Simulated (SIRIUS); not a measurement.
```
CELL_PARAMETERS angstrom
3.96313 0.00000 0.00000
-1.98157 3.43217 0.00000
0.00000 0.00000 19.98310
ATOMIC_POSITIONS crystal
Pt 0.00000 0.00000 0.12967
Pt 0.66667 0.33333 0.46300
Pt 0.33333 0.66667 0.79633
Pt 0.66667 0.33333 0.20367
Pt 0.33333 0.66667 0.53700
Pt 0.00000 0.00000 0.87033
Te 0.33333 0.66667 0.06867
Te 0.00000 0.00000 0.40200
Te 0.66667 0.33333 0.73533
Te 0.33333 0.66667 0.26467
Te 0.00000 0.00000 0.59800
Te 0.66667 0.33333 0.93133
```

Space group R-3m.

These are results of Kohn-Sham DFT of a periodic cell, PBEsol, all-electron FP-LAPW in SIRIUS, not measurements.

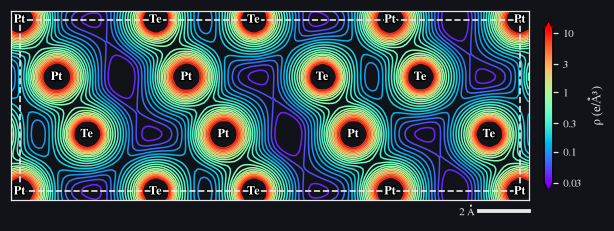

TePt. Total electron density on the (110) plane of the conventional cell.

The calculation treats all electrons.

### What does the map show?

- Atoms in the plane: Pt and Te.
- Te–Pt (2.59 Å): ρ is about 0.56 e/Å³ halfway.
- Between the atoms the lowest density in this plane is 0.02 e/Å³.

The PBEsol single point behind this (4 atoms in its input) took 8.3 min on 2 threads of Intel Xeon Platinum 8259CL (Skylake/Cascade Lake). The host was shared with other jobs, which can slow a run.
